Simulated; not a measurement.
# Atoms in ZnF₂

ZnF₂ (space group P4₂/mnm, No. 136); a = 4.717 Å and c = 3.129 Å. Cell and atoms were relaxed with PBEsol.

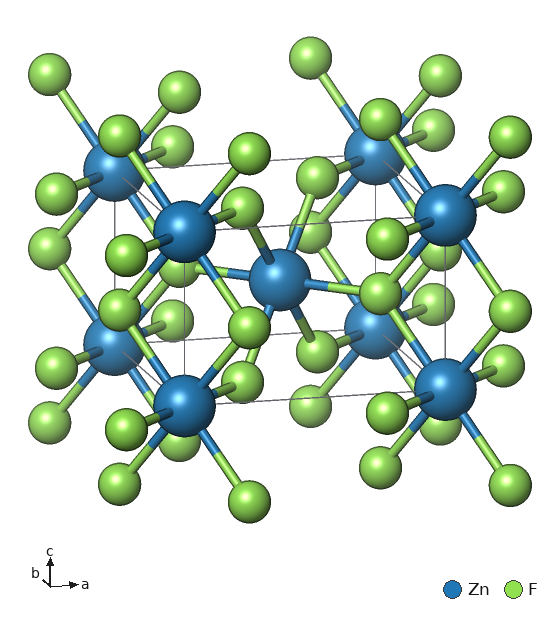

Thin lines mark the conventional cell. Atoms beyond the cell are drawn where they complete the neighbours of those inside.

## Exercises

1. How many F atoms surround each Zn, and how are they arranged?
2. And seen from F: to which atoms is it bound?
3. Which formula do these two numbers give?

## Answers

1. Six F, at the corners of a distorted octahedron, 2.03–2.04 Å away.
2. To three Zn.
3. Each Zn has 6 bonds to F and each F has 3 to Zn, so there are 6/3 = 2 F for each Zn: ZnF₂.

Cost of the run (cell relaxation, PBEsol, ZnF2, 6 atoms, k-mesh 6×6×8, cutoff 420 eV): 12 s of wall time on 8 threads of Arm Neoverse N1, shared host.
